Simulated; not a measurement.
# NaCl: crystal structure

NaCl (space group Pm3̄m, No. 221), with a = 3.447 Å. Cell and atoms were relaxed with PBEsol.

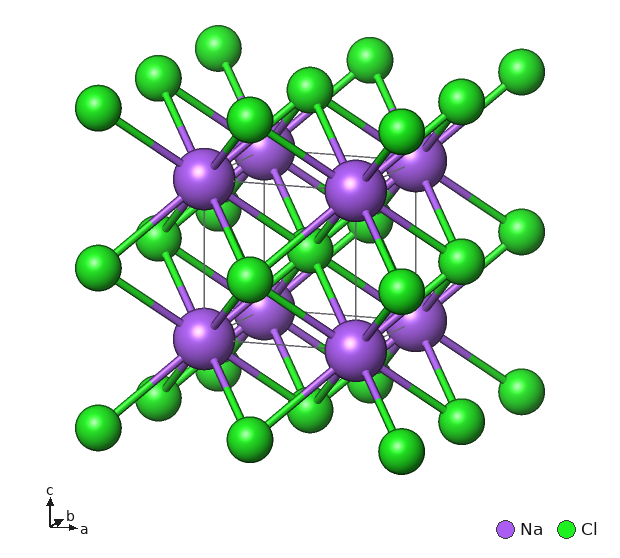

The frame is the conventional cell. Atoms beyond the cell are drawn where they complete the neighbours of those inside.

## Exercises

1. How many Cl atoms surround each Na, and how are they arranged?
2. And seen from Cl: to which atoms is it bound?
3. Which formula do these two numbers give?

## Answers

1. Eight Cl, at the corners of a regular cube, 2.99 Å away.
2. To eight Na.
3. Each Na has 8 bonds to Cl and each Cl has 8 to Na, so there is 8/8 = 1 Cl for each Na: NaCl.

This is not the usual form of NaCl, which has the space group Fm3̄m.

The run (cell relaxation, PBEsol, NaCl, 2 atoms, k-mesh 6×6×6, cutoff 1197.3 eV) took 3.6 s on 4 threads of Arm Neoverse V1, shared host.
